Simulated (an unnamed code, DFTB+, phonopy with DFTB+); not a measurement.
## MgO (P6_3mc): a ladder of cost for phonons

What does a cheap method lose on the vibrations of MgO (P6_3mc)?

Program: the unnamed code. Level of theory: DFT LDA, scalar-relativistic, plane waves, PAW (first level). Results are calculated unless marked as measured.

### Step 1. The structure

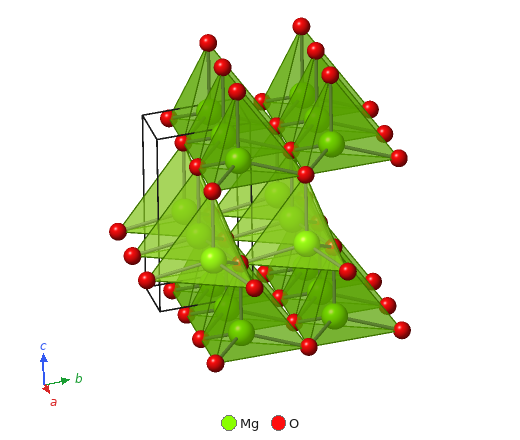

The starting structure, seen slightly off an axis (magnesium green, oxygen red). 3×2×1 cells are drawn. Some periodic images of atoms are drawn too.

Structure file:

```cif
data_structure
_symmetry_space_group_name_H-M 'P6_3mc'
_symmetry_Int_Tables_number 186
_cell_length_a 3.3078
_cell_length_b 3.3078
_cell_length_c 4.9829
_cell_angle_alpha 90.000
_cell_angle_beta 90.000
_cell_angle_gamma 120.000
_cell_volume 47.22
loop_
_atom_site_label
_atom_site_type_symbol
_atom_site_symmetry_multiplicity
_atom_site_Wyckoff_symbol
_atom_site_fract_x
_atom_site_fract_y
_atom_site_fract_z
_atom_site_occupancy
Mg1 Mg 2 b 0.33333 0.66667 0.00216 1
O1 O 2 b 0.33333 0.66667 0.40244 1
```

### Step 2. A probe with smearing

A cheap run with smearing and empty bands tells whether the crystal has a gap, which sets the smearing width and the k meshes later on.

Input file input.yaml:

```yaml
crystal:
  lattice:
    - [3.30778699, 0.0, 0.0]
    - [-1.65389349, 2.86462756, 0.0]
    - [0.0, 0.0, 4.98288167]
  atoms:
    - { symbol: Mg, position: [0.33333333, 0.66666667, 0.00215974] }
    - { symbol: Mg, position: [0.66666667, 0.33333333, 0.50215974] }
    - { symbol: O, position: [0.33333333, 0.66666667, 0.40244026] }
    - { symbol: O, position: [0.66666667, 0.33333333, 0.90244026] }
kpoints:
  mp_grid: { grid: [6, 6, 4] }
hamiltonian:
  xc: lda
scf:
  occupations: { method: gaussian, width: 0.1 }
output:
  forces: true
  stress: true
  eigenvalues: true
```

Run with:

```console
> dft run input.yaml --threads 2 --pin off --max-ram 5120MiB --backend cpu --events-out ev --progress --plain --runs-dir out
```

Numbers of over 12 decimals in the logs are rounded to 6 here.

What it wrote:

```text
Engine: dft, x86_64-unknown-linux-gnu
Pseudopotentials: kind: paw
Pseudopotential: Mg, paw, valence charge 10, recommended cutoff 420 eV (normal), Mg.paw
Pseudopotential: O, paw, valence charge 6, recommended cutoff 420 eV (normal), O.paw
Functional definition: SPW92
  exchange = slater_x
  correlation = pw_c
Crystal: 4 atoms, lattice volume = 47.216 Å³
Basis set: ecut = 420 eV, 929 PW (Γ)
Bands: 20, of which v1, the nominal top of the filled ones, is band 16 counted from 1 (15 counted from 0)
Symmetry: 12 space group operations
Space group: P63mc (ITA 186), of the structure as read, at distance tolerance 3.6e-5 Å
k-points: 21 of 144 (time reversal used)
Non-local potential: Mg, projectors of the file, l = 0: 3, l = 1: 2, l = 2: 1
Non-local potential: O, projectors of the file, l = 0: 2, l = 1: 2, l = 2: 1
PAW form: soft (Blöchl's): semilocal exchange-correlation on the pseudo side does not see the compensation charge
[...]
E_smearing   = -0.000000  (= −TS)
  E_closure    = -0.000000  (closes the sum)
  Σ components = -4919.551202   (vs F -4919.551202, Δ=0.00e0)
--- Forces (eV/Å), atoms counted from 1 ---
  atom   1  Mg    -0.00000000     0.00000000     0.03971272
  atom   2  Mg     0.00000000    -0.00000000     0.03971272
  atom   3  O      0.00000000     0.00000000    -0.03973148
  atom   4  O      0.00000000    -0.00000000    -0.03973148
  max |Σ_I F_I| component: 3.75e-5 eV/Å
--- Stress (GPa, compression-positive) ---
       -4.421611      -0.000000       0.000000
       -0.000000      -4.421611       0.000000
        0.000000       0.000000      -3.935588
  P = ⅓ Tr σ = -4.2596 GPa (-42.596 kbar)
--- Band table (eV; the first three rows and the last of 21) ---
  k-point 0: bands = [... 12 lower, 3.8940, 4.2376, 4.2376, 4.6880, 8.0471, 13.0081, 14.8464, 18.5144]
  k-point 1: bands = [... 12 lower, 3.9425, 3.9425, 4.1852, 4.1852, 8.9421, 12.1106, 15.8056, 18.5634]
  k-point 2: bands = [... 12 lower, 4.0629, 4.0629, 4.0629, 4.0629, 10.5499, 10.5499, 17.6565, 17.6565]
  k-point 20: bands = [... 12 lower, 2.5376, 2.5376, 4.2961, 4.2961, 12.9791, 12.9791, 14.4127, 14.4127]
[key lines of the parts left out:]
SCF converged after 6 iterations
Free energy (F): -4919.551202 eV
Fermi energy:    6.367583 eV
```

The job ended after 9.1 s (2 threads of Intel Xeon Platinum 8259CL at 2.50GHz (Skylake/Cascade Lake), shared host; peak memory 0.31 GiB; 2.3 s of CPU time).

Numbers from this step:

| Property | Result |
| --- | --- |
| pressure | -4.260 GPa |
| gap on the k-mesh | 3.359 eV |
| volume per atom | 11.80 Å³ |

A gap of 3.4 eV opens on this mesh, so the crystal is taken as an insulator; the start stands at -4.3 GPa.

### Step 3. Relaxing the cell and atoms

Harmonic phonons need atoms free of forces, and the cell at zero pressure is wanted, so the reference level first brings cell and atoms to rest.

input.yaml, the sections that differ from step 2:

```yaml
kpoints:
  mp_grid: { grid: [9, 9, 4] }
scf:
  occupations: { method: gaussian, width: 0.02 }
output:
  forces: true
  stress: true
  eigenvalues: true
  write_density: true
  write_potential: true
  elf: true
  volumetric_format: npy
relax:
  adjacent_minimum: "off"
  f_tol: 0.005
  max_steps: 80
  cell: { stress_tol: 0.05 }
# crystal, hamiltonian: as in step 2
```

What it wrote:

```text
[...]
Crystal: 4 atoms, lattice volume = 47.216 Å³
Basis set: ecut = 420 eV, 929 PW (Γ)
Bands: 20, of which v1, the nominal top of the filled ones, is band 16 counted from 1 (15 counted from 0)
Symmetry: 12 space group operations
[...]
k-points: 36 of 324 (time reversal used)
[...]
SCF iter   1: F=—  HF=-4919.592035 eV  |F-HF|=—  |Δ(HF+E_count)|=         —  Δρ=1.67e-2  dr2=1.18e-1  ethr=1.77e-3  ⟨swp⟩=6.1  Hψ=3392  notcnv=0
[...]
SCF iter   6: F=-4919.551561 eV  HF=-4919.551561 eV  |F-HF|=1.03e-7  |Δ(HF+E_count)|=   1.76e-7  Δρ=1.59e-5  dr2=5.43e-8  ethr=3.13e-10  ⟨swp⟩=8.9  Hψ=5786  notcnv=0
SCF 1 converged in 6 iterations: F = -4919.551561 eV  dr2 = 5.43e-8
[...]
relax step   1: F+E_penalty+E_count = -4919.55156085 eV  Δ(F+E_penalty+E_count) = +0.000e0 eV  max|allowed force component| = 3.984e-2 eV/Å  Δτ_max = 0.0000 Å  P = -4.258 GPa  Ω = 47.216 Å³  (6 SCF iters, dr2 threshold 1.00e-7 eV, accepted)
[...]
relax step   2: F+E_penalty+E_count = -4919.56941965 eV  Δ(F+E_penalty+E_count) = -1.786e-2 eV  max|allowed force component| = 2.222e-2 eV/Å  Δτ_max = 0.0005 Å  P = -2.385 GPa  Ω = 46.500 Å³  energy of the carried Pulay correction = +3.086e-3 eV  (5 SCF iters, dr2 threshold 4.00e-7 eV, accepted)
[...]
relax step   4: F+E_penalty+E_count = -4919.57942693 eV  Δ(F+E_penalty+E_count) = +1.547e-4 eV  max|allowed force component| = 1.191e-4 eV/Å  Δτ_max = 0.0000 Å  P = -0.003 GPa  Ω = 45.657 Å³  energy of the carried Pulay correction = +6.777e-3 eV  (4 SCF iters, dr2 threshold 3.04e-8 eV, accepted)
[...]
relax step   6: F+E_penalty+E_count = -4919.57405529 eV  Δ(F+E_penalty+E_count) = -3.716e-4 eV  max|allowed force component| = 2.352e-3 eV/Å  Δτ_max = 0.0002 Å  P = -0.002 GPa  Ω = 45.584 Å³  energy of the carried Pulay correction = +3.222e-4 eV  (4 SCF iters, dr2 threshold 1.14e-7 eV, accepted)
[...]
relax step   7: F+E_penalty+E_count = -4919.57367686 eV  Δ(F+E_penalty+E_count) = +3.784e-4 eV  max|allowed force component| = 2.388e-3 eV/Å  Δτ_max = 0.0000 Å  P = -0.009 GPa  Ω = 45.584 Å³  stress off target by 1.57e-2 GPa  SCF on the basis re-selected at this cell (its energy is not comparable with the rows above)  (5 SCF iters)
[...]
SCF converged after 5 iterations
Free energy (F): -4919.573677 eV
[...]
Internal energy: -4919.573677 eV  (E = F + TS)
E sigma→0 (E₀):  -4919.573677 eV
Fermi energy:    6.804843 eV
[...]
--- Forces (eV/Å), atoms counted from 1 ---
  atom   1  Mg    -0.00000000     0.00000000    -0.00238883
  atom   2  Mg     0.00000000    -0.00000000    -0.00238883
  atom   3  O     -0.00000000    -0.00000000     0.00238698
  atom   4  O     -0.00000000     0.00000000     0.00238698
  max |Σ_I F_I| component: 3.69e-6 eV/Å
--- Stress (GPa, compression-positive) ---
       -0.005535       0.000000       0.000000
        0.000000      -0.005535      -0.000000
       -0.000000      -0.000000      -0.015696
  P = ⅓ Tr σ = -0.0089 GPa (-0.089 kbar)
--- Band table (eV; the first three rows and the last of 36) ---
  k-point 0: bands = [... 12 lower, 4.2033, 4.5562, 4.5562, 5.0309, 8.5788, 13.6076, 15.4728, 19.0875]
  k-point 1: bands = [... 12 lower, 4.2531, 4.2531, 4.5034, 4.5034, 9.4811, 12.6965, 16.4439, 19.1407]
  k-point 2: bands = [... 12 lower, 4.3763, 4.3763, 4.3763, 4.3763, 11.1117, 11.1117, 18.3113, 18.3113]
  k-point 35: bands = [... 12 lower, 2.7994, 2.7994, 4.6302, 4.6302, 13.4510, 13.4510, 14.9852, 14.9852]
--- Relaxed structure (5 steps of the walk, 5 accepted, 2 SCFs on fresh bases) ---
  F+E_penalty+E_count = -4919.57367686 eV   max|allowed force component| = 2.388e-3 eV/Å   (the final SCF, on the basis selected at the relaxed cell)
  cell:  # Å, volume = 45.5844 Å³
    - [3.271671, -2.8552322968663315e-9, 1.1801697135673476e-17]
    - [-1.635835, 2.833350, -5.283330839040648e-18]
    - [1.77781884234269e-17, 1.0741423311983868e-18, 4.917524]
  atoms:
    - { symbol: Mg, position: [0.333333, 0.666667, 0.00192898] }
    - { symbol: Mg, position: [0.666667, 0.333333, 0.501929] }
    - { symbol: O, position: [0.333333, 0.666667, 0.402671] }
    - { symbol: O, position: [0.666667, 0.333333, 0.902671] }
```

Elapsed: 13 s, on 2 threads; peak memory 0.4 GiB; 24 s of CPU time.

Relaxation path:

| step | energy less that of the first step (eV) | largest force component (eV/Å) | pressure (GPa) | volume (Å³) |
| --- | --- | --- | --- | --- |
| 1 | 0.0000 | 0.0398 | -4.26 | 47.22 |
| 2 | -0.0179 | 0.0222 | -2.38 | 46.50 |
| 3 | -0.0280 | 0.0015 | 0.11 | 45.62 |
| 4 | -0.0279 | 0.0001 | 0.00 | 45.66 |
| 5* | -0.0221 | 0.0001 | -0.21 | 45.66 |
| 6 | -0.0225 | 0.0024 | 0.00 | 45.58 |
| 7* | -0.0221 | 0.0024 | -0.01 | 45.58 |

Relaxation steps marked * repeat the geometry before them on a plane-wave basis chosen anew for their cell, so energy and pressure can jump there.

The run keeps the 12 symmetry operations that it works with, so distortions that break them were not tested.

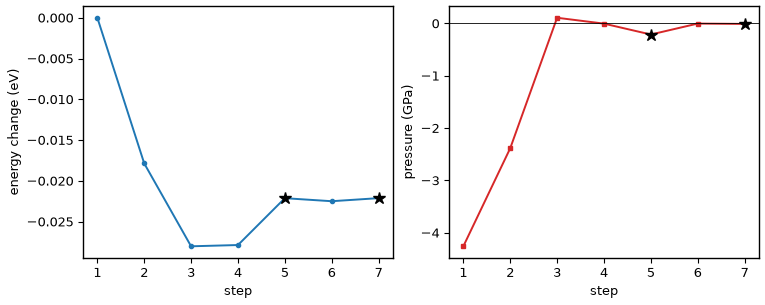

Energy and pressure along the relaxation. Stars mark steps on a basis chosen anew.

| conventional cell, symmetrised | before | after | change |
| --- | --- | --- | --- |
| a (Å) | 3.308 | 3.272 | -1.1 % |
| b (Å) | 3.308 | 3.272 | -1.1 % |
| c (Å) | 4.983 | 4.918 | -1.3 % |
| volume (Å³/atom) | 11.80 | 11.40 | -3.5 % |

Final coordinates:

```xyz
4
Lattice="3.2717 0.0000 0.0000 -1.6358 2.8334 0.0000 0.0000 0.0000 4.9175" Properties=species:S:1:pos:R:3 pbc="T T T"
Mg    0.0000    1.8889    0.0095
Mg    1.6358    0.9445    2.4682
O     0.0000    1.8889    1.9801
O     1.6358    0.9445    4.4389
```

Numbers from this step:

```
pressure          : -0.008922 GPa
gap on the k-mesh : 3.548 eV
volume per atom   : 11.40 Å³
```

### Step 4. Tight relaxation

Linear response wants forces and stress near zero, so the relaxation is tightened. Mesh or smearing change with it, which can move the cell a little.

Input file input.yaml:

```yaml
crystal:
  lattice:
    - [3.2716709113, -2.9e-09, 0.0]
    - [-1.6358354532, 2.8333501235, 0.0]
    - [0.0, 0.0, 4.9175242903]
  atoms:
    - { symbol: Mg, position: [0.3333333333, 0.6666666667, 0.001928977] }
    - { symbol: Mg, position: [0.6666666667, 0.3333333333, 0.501928977] }
    - { symbol: O, position: [0.3333333333, 0.6666666667, 0.402671023] }
    - { symbol: O, position: [0.6666666667, 0.3333333333, 0.902671023] }
kpoints:
  mp_grid: { grid: [9, 9, 4] }
hamiltonian:
  xc: lda
scf:
  occupations: { method: fixed }
output:
  forces: true
  stress: true
  eigenvalues: true
relax:
  adjacent_minimum: "off"
  f_tol: 0.001
  max_steps: 60
  cell: { stress_tol: 0.01 }
```

What it wrote:

```text
[...]
Crystal: 4 atoms, lattice volume = 45.584 Å³
Basis set: ecut = 420 eV, 929 PW (Γ)
Bands: 20, of which v1, the nominal top of the filled ones, is band 16 counted from 1 (15 counted from 0)
Symmetry: 12 space group operations
[...]
k-points: 36 of 324 (time reversal used)
[...]
SCF iter   1: F=—  HF=-4919.614017 eV  |F-HF|=—  |Δ(HF+E_count)|=         —  Δρ=1.70e-2  dr2=1.15e-1  ethr=1.77e-3  ⟨swp⟩=4.8  Hψ=3024  notcnv=0  defer=71
[...]
SCF iter   6: F=-4919.573677 eV  HF=-4919.573677 eV  |F-HF|=5.66e-8  |Δ(HF+E_count)|=   2.21e-7  Δρ=1.21e-5  dr2=3.06e-8  ethr=3.13e-10  ⟨swp⟩=6.0  Hψ=3392  notcnv=0
SCF 1 converged in 6 iterations: F = -4919.573677 eV  dr2 = 3.06e-8
[...]
relax step   1: F+E_penalty+E_count = -4919.57367683 eV  Δ(F+E_penalty+E_count) = +0.000e0 eV  max|allowed force component| = 2.393e-3 eV/Å  Δτ_max = 0.0000 Å  P = -0.009 GPa  Ω = 45.584 Å³  (6 SCF iters, dr2 threshold 1.00e-7 eV, accepted)
[...]
relax step   2: F+E_penalty+E_count = -4919.57369435 eV  Δ(F+E_penalty+E_count) = -1.752e-5 eV  max|allowed force component| = 2.728e-3 eV/Å  Δτ_max = 0.0002 Å  P = -0.004 GPa  Ω = 45.581 Å³  energy of the carried Pulay correction = +1.455e-5 eV  (4 SCF iters, dr2 threshold 2.49e-9 eV, accepted)
[...]
relax step   5: F+E_penalty+E_count = -4919.57386388 eV  Δ(F+E_penalty+E_count) = -5.056e-5 eV  max|allowed force component| = 4.097e-5 eV/Å  Δτ_max = 0.0001 Å  P = -0.000 GPa  Ω = 45.549 Å³  energy of the carried Pulay correction = +1.597e-4 eV  (7 SCF iters, accepted)
[...]
relax step   8: F+E_penalty+E_count = -4919.57362101 eV  Δ(F+E_penalty+E_count) = +1.238e-5 eV  max|allowed force component| = 8.734e-6 eV/Å  Δτ_max = 0.0000 Å  P = -0.002 GPa  Ω = 45.542 Å³  stress off target by 5.70e-3 GPa  SCF on the basis re-selected at this cell (its energy is not comparable with the rows above)  (4 SCF iters)
[...]
SCF converged after 4 iterations
Free energy (F): -4919.573621 eV
[...]
Internal energy: -4919.573621 eV  (E = F + TS)
E sigma→0 (E₀):  -4919.573621 eV
Fermi energy:    5.058056 eV
[...]
--- Stress (GPa, compression-positive) ---
        0.000467      -0.000000       0.000000
       -0.000000       0.000467      -0.000000
        0.000000      -0.000000      -0.005702
  P = ⅓ Tr σ = -0.0016 GPa (-0.016 kbar)
--- Band table (eV; the first three rows and the last of 36) ---
  k-point 0: bands = [... 12 lower, 4.2006, 4.5619, 4.5619, 5.0581, 8.5936, 13.6323, 15.5189, 19.0701]
  k-point 1: bands = [... 12 lower, 4.2516, 4.2516, 4.5077, 4.5077, 9.5005, 12.7238, 16.4875, 19.1212]
  k-point 2: bands = [... 12 lower, 4.3777, 4.3777, 4.3777, 4.3777, 11.1362, 11.1362, 18.3579, 18.3579]
  k-point 35: bands = [... 12 lower, 2.8093, 2.8093, 4.6510, 4.6510, 13.4637, 13.4637, 15.0096, 15.0096]
--- Relaxed structure (6 steps of the walk, 5 accepted, 2 SCFs on fresh bases) ---
[...]
cell:  # Å, volume = 45.5419 Å³
    - [3.275263, -2.8676536672838343e-9, 0]
    - [-1.637632, 2.836461, 0]
    - [0, 0, 4.902167]
  atoms:
    - { symbol: Mg, position: [0.333333, 0.666667, 0.00119163] }
    - { symbol: Mg, position: [0.666667, 0.333333, 0.501192] }
    - { symbol: O, position: [0.333333, 0.666667, 0.403408] }
    - { symbol: O, position: [0.666667, 0.333333, 0.903408] }
```

Elapsed: 12 s, on 2 threads; peak memory 0.39 GiB.

Step by step:

| step | energy less that of the first step (eV) | largest force component (eV/Å) | pressure (GPa) | volume (Å³) |
| --- | --- | --- | --- | --- |
| 1 | 0.0000 | 0.0024 | -0.01 | 45.58 |
| 2 | 0.0000 | 0.0027 | 0.00 | 45.58 |
| 3 | -0.0001 | 0.0004 | -0.03 | 45.56 |
| 4 | -0.0004 | 0.0032 | 0.12 | 45.51 |
| 5 | -0.0002 | 0.0000 | 0.00 | 45.55 |
| 6* | 0.0001 | 0.0001 | -0.01 | 45.55 |
| 7 | 0.0000 | 0.0000 | 0.00 | 45.54 |
| 8* | 0.0001 | 0.0000 | 0.00 | 45.54 |

Relaxation steps marked * repeat the geometry before them on a plane-wave basis chosen anew for their cell, so energy and pressure can jump there. Relaxation step 4 was tried and not accepted.

Forces are held to the 12 operations that the run works with; a distortion that breaks them can't arise in this run.

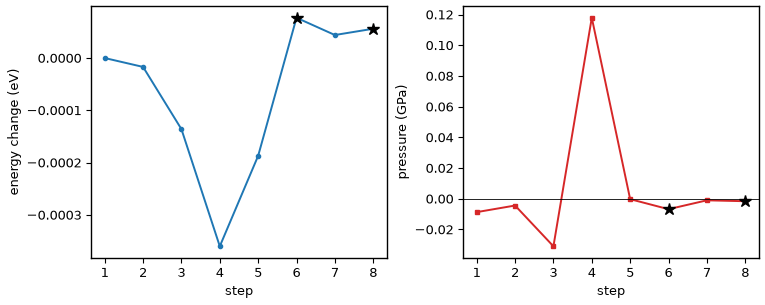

Energy and pressure along the relaxation. Stars mark steps on a basis chosen anew.

| conventional cell, symmetrised | before | after | change |
| --- | --- | --- | --- |
| a (Å) | 3.272 | 3.275 | +0.1 % |
| b (Å) | 3.272 | 3.275 | +0.1 % |
| c (Å) | 4.918 | 4.902 | -0.3 % |
| volume (Å³/atom) | 11.40 | 11.39 | -0.1 % |

Final coordinates:

```cif
data_structure
_symmetry_space_group_name_H-M 'P 1'
_symmetry_Int_Tables_number 1
_cell_length_a 3.2753
_cell_length_b 3.2753
_cell_length_c 4.9022
_cell_angle_alpha 90.000
_cell_angle_beta 90.000
_cell_angle_gamma 120.000
_cell_volume 45.54
loop_
_atom_site_label
_atom_site_type_symbol
_atom_site_fract_x
_atom_site_fract_y
_atom_site_fract_z
_atom_site_occupancy
Mg1 Mg 0.33333 0.66667 0.00119 1
Mg2 Mg 0.66667 0.33333 0.50119 1
O3 O 0.33333 0.66667 0.40341 1
O4 O 0.66667 0.33333 0.90341 1
```

Worked out from the results:

```
pressure          : -0.001589 GPa
gap on the k-mesh : 3.536 eV
volume per atom   : 11.39 Å³
```

The pressure is down to 0.002 GPa, small enough for phonons.

[end of part 1 of 3]

[Host names and launcher messages were left out of these logs when they were recorded.]

[Logs are printed without paths, hosts, clocks, repeated set-up lines and the standing remarks that a program may print on its own settings, such as how far it seeks lower states.]

[Hosts, paths, dates, database ids (printed as entryN), source tags and the programs' standing remarks are cut or masked in the printed files.]
